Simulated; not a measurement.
# LaCrGe₃: which moments are parallel?

LaCrGe₃ in the hexagonal space group P6₃/mmc. Collinear spins, LDA. Arrows show the moments; their direction in space is only a way to draw them. Other atoms are drawn small. Thin lines mark a cell that repeats in the calculation.

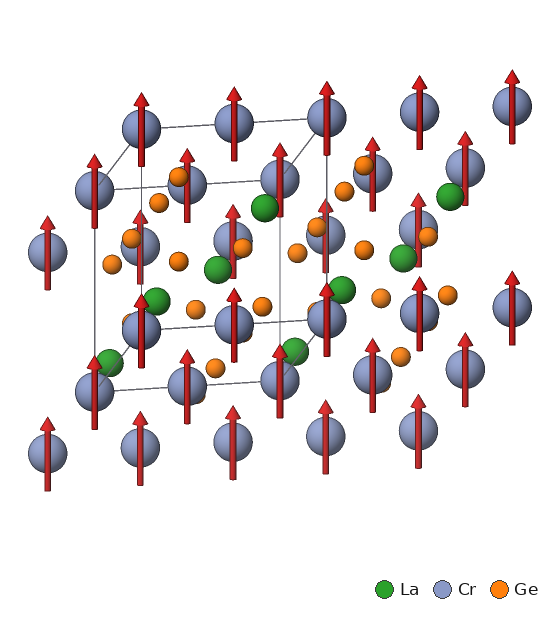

The Cr atoms carry 1.39 μB each, as the program attributes them to the atoms. All Cr moments point the same way: the order is ferromagnetic. One run doesn't tell whether another order has a lower energy.

The run (SCF, LDA, spin-polarised, LaCrGe3, 10 atoms, k-mesh 6×6×6, cutoff 420 eV) took 13 s on 8 threads of AMD EPYC 7B13 (Zen 3), shared host.
